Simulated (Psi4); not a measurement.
# AsH3 (arsine) at M06-2X/cc-pVTZ

What is the vertical ionisation energy of AsH3 (arsine) at M06-2X/cc-pVTZ? 

Program for the calculation: Psi4 1.11.

2 further runs of the same task are left out: 2 set aside as unsound or not needed. Runs told in other sessions of the task aren't counted.

**Experimental background.**

NIST CCCBDB quotes, for the gas: dipole moment 0.2 D.

How close the calculation comes is told below.

## Step 1: The system as given

AsH3: 4 atoms, total charge 0, spin state singlet. SMILES: `[AsH3]`. The coordinates come from a PBE0-D4/def2-TZVP relaxation.

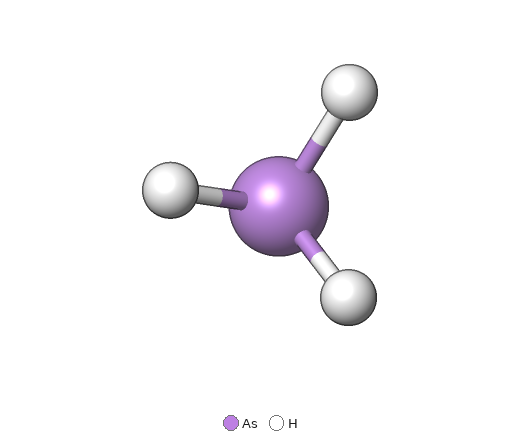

The structure, seen from a chosen angle (arsenic purple, hydrogen white).

## Step 2: Energy and gradient at M06-2X/cc-pVTZ

input.inp

```
memory 1600 MB

molecule geom {
  0 1
  As    -0.215800     0.487600    -0.346000
  H      0.349900     0.630300     1.059400
  H     -1.068000    -0.705500     0.061100
  H      0.933900    -0.412500    -0.774500
  symmetry c1
  no_reorient
  no_com
}

set globals {
  basis cc-pVTZ
  puream true
  e_convergence 1e-09
  d_convergence 1e-08
  scf_type pk
  dft_radial_points 99
  dft_spherical_points 590
}

E, wfn = gradient('m06-2x', return_wfn=True)
oeprop(wfn, 'MULLIKEN_CHARGES', 'MAYER_INDICES', 'DIPOLE', title='M06-2X')
```

Launch:

```console
$ psi4 -i input.inp -o input.out -n 1
```

input.out:

```text
[...]
  Running in c1 symmetry.
[...]
  Nuclear repulsion =   35.153177936618192
[...]
  Multiplicity = 1
[...]
  Nalpha       = 18
  Nbeta        = 18
[...]
    Number of basis functions: 85
[...]
   @RKS iter   1: -2236.72188102903738   -2.40946e+00   2.32639e-02 DIIS/ADIIS
[...]
   @RKS iter  10: -2237.70379630073330    4.09273e-12   9.72427e-10 DIIS
[...]
    Orbital Energies [Eh]
    ---------------------
    Doubly Occupied:
       1A   -428.207146     2A    -54.619324     3A    -48.910371
       4A    -48.910371     5A    -48.909465     6A     -7.289140
       7A     -5.339157     8A     -5.339157     9A     -5.335072
      10A     -1.845016    11A     -1.845016    12A     -1.841290
      13A     -1.841290    14A     -1.839183    15A     -0.708047
      16A     -0.421693    17A     -0.421689    18A     -0.327646
[...]
  @RKS Final Energy: -2237.70379630073330
   => Energetics <=
    Nuclear Repulsion Energy =             35.1531779366181922
    One-Electron Energy =               -3186.6401519973032919
    Two-Electron Energy =                 953.4516876722232155
    DFT Exchange-Correlation Energy =     -39.6685099122717020
    Empirical Dispersion Energy =           0.0000000000000000
    VV10 Nonlocal Energy =                  0.0000000000000000
    Total Energy =                      -2237.7037963007333019
[...]
  -Total Gradient:
     Atom            X                  Y                   Z
    ------   -----------------  -----------------  -----------------
       1       -0.000707651393     0.001574609489    -0.001115411957
       2        0.000192104260    -0.000650187873     0.000243323780
       3        0.000405173169    -0.000448241975     0.000387650509
       4        0.000119853779    -0.000499880968     0.000500814458
[...]
 Multipole Moments:
 ------------------------------------------------------------------------------------
     Multipole            Electronic (a.u.)      Nuclear  (a.u.)        Total (a.u.)
 ------------------------------------------------------------------------------------
 L = 1.  Multiply by 2.5417464519 to convert [e a0] to [Debye]
 Dipole X            :         13.1001237          -13.0496927            0.0504310
 Dipole Y            :        -29.5995921           29.4855857           -0.1140064
 Dipole Z            :         21.0039429          -20.9230477            0.0808952
 Magnitude           :                                                    0.1486095
[...]
  Mulliken Charges: (a.u.)
   Center  Symbol    Alpha    Beta     Spin     Total
       1    AS    16.50995 16.50995  0.00000 -0.01990
       2     H     0.49668  0.49668  0.00000  0.00664
       3     H     0.49668  0.49668  0.00000  0.00664
       4     H     0.49669  0.49669  0.00000  0.00663
   Total alpha = 18.00000, Total beta = 18.00000, Total charge = -0.00000
  Mayer Bond Indices:
[...]
```

It took 87 s on 1 thread of Intel Xeon Platinum 8259CL at 2.50GHz (Skylake/Cascade Lake), shared host; peak memory 1.8 GiB.

## Step 3: The doublet cation: the energy at UM06-2X/cc-pVTZ

job.in

```
memory 1600 MB

molecule geom {
  1 2
  As    -0.215800     0.487600    -0.346000
  H      0.349900     0.630300     1.059400
  H     -1.068000    -0.705500     0.061100
  H      0.933900    -0.412500    -0.774500
  symmetry c1
}

set reference uks
set puream true
set e_convergence 1e-09
set d_convergence 1e-08
set scf_type pk
set dft_radial_points 99
set dft_spherical_points 590
set maxiter 100

result, w = energy('m06-2x/cc-pVTZ', return_wfn=True)
```

Launch:

```console
$ psi4 job.in job.out -n 1
```

job.out:

```text
[...]
  Running in c1 symmetry.
[...]
  Nuclear repulsion =   35.153177936618192
[...]
  Multiplicity = 2
[...]
  Nalpha       = 18
  Nbeta        = 17
[...]
    Number of basis functions: 85
[...]
   @UKS iter   1: -2236.59705452531580   -2.28464e+00   2.15005e-02 ADIIS/DIIS
[...]
   @UKS iter  11: -2237.32858106577805   -4.09273e-12   1.37529e-09 DIIS
[...]
   @S^2 Observed:                7.528797433E-01
[...]
    Orbital Energies [Eh]
    ---------------------
    Alpha Occupied:
       1A   -428.547034     2A    -54.957072     3A    -49.250148
       4A    -49.247246     5A    -49.247246     6A     -7.625896
       7A     -5.679185     8A     -5.671913     9A     -5.671913
      10A     -2.180971    11A     -2.180399    12A     -2.180399
      13A     -2.174668    14A     -2.174668    15A     -1.021017
      16A     -0.707203    17A     -0.707199    18A     -0.665862
    Alpha Virtual:
      19A     -0.212203    20A     -0.212199    21A     -0.148379
      22A     -0.007761    23A     -0.002997    24A     -0.002995
      25A      0.010898    26A      0.010900    27A      0.022341
[...]
  @UKS Final Energy: -2237.32858106577805
   => Energetics <=
    Nuclear Repulsion Energy =             35.1531779366181922
    One-Electron Energy =               -3174.8999590104067465
    Two-Electron Energy =                 941.9455292927582377
    DFT Exchange-Correlation Energy =     -39.5273292847479354
    Empirical Dispersion Energy =           0.0000000000000000
    VV10 Nonlocal Energy =                  0.0000000000000000
    Total Energy =                      -2237.3285810657780530
  UHF NO Occupations:
  HONO-2 :   16  A 1.9996208
  HONO-1 :   17  A 1.9993342
[...]
 Multipole Moments:
 ------------------------------------------------------------------------------------
     Multipole            Electronic (a.u.)      Nuclear  (a.u.)        Total (a.u.)
 ------------------------------------------------------------------------------------
 L = 1.  Multiply by 2.5417464519 to convert [e a0] to [Debye]
 Dipole X            :         -0.8064770            0.8719188            0.0654417
 Dipole Y            :          1.8223489           -1.9702011           -0.1478522
 Dipole Z            :         -1.2930818            1.3979791            0.1048974
 Magnitude           :                                                    0.1927339
[...]
```

Wall time 53 s (1 thread of Intel Xeon Platinum 8259CL at 2.50GHz (Skylake/Cascade Lake), shared host); peak memory 1.8 GiB.

## Step 4: What came out

At M06-2X/cc-pVTZ:

| quantity | value |
| --- | --- |
| singlet AsH3: total energy | -2237.70380 Eh |
| singlet AsH3: dipole moment | 0.38 D |
| singlet AsH3: HOMO energy | -8.92 eV |
| singlet AsH3: LUMO energy | 1.37 eV |
| singlet AsH3: HOMO–LUMO gap | 10.28 eV |
| singlet AsH3: largest force on an atom | 0.106 eV/Å |
| doublet cation: total energy | -2237.32858 Eh |
| doublet cation: HOMO energy (highest over α and β) | -18.12 eV |
| doublet cation: LUMO energy (lowest over α and β) | -11.98 eV |
| doublet cation: ⟨S²⟩ | 0.753 |
| vertical ionisation energy (to the doublet cation) | 10.210 eV |

In words: The vertical ionisation energy comes to 10.21 eV (985 kJ/mol). The negative HOMO energy of the first species, 8.92 eV, lies 1.29 eV below that difference. At M06-2X/cc-pVTZ: The measured dipole moment is 0.20 D (NIST CCCBDB); the computed value is 0.18 D (89 %) too high.
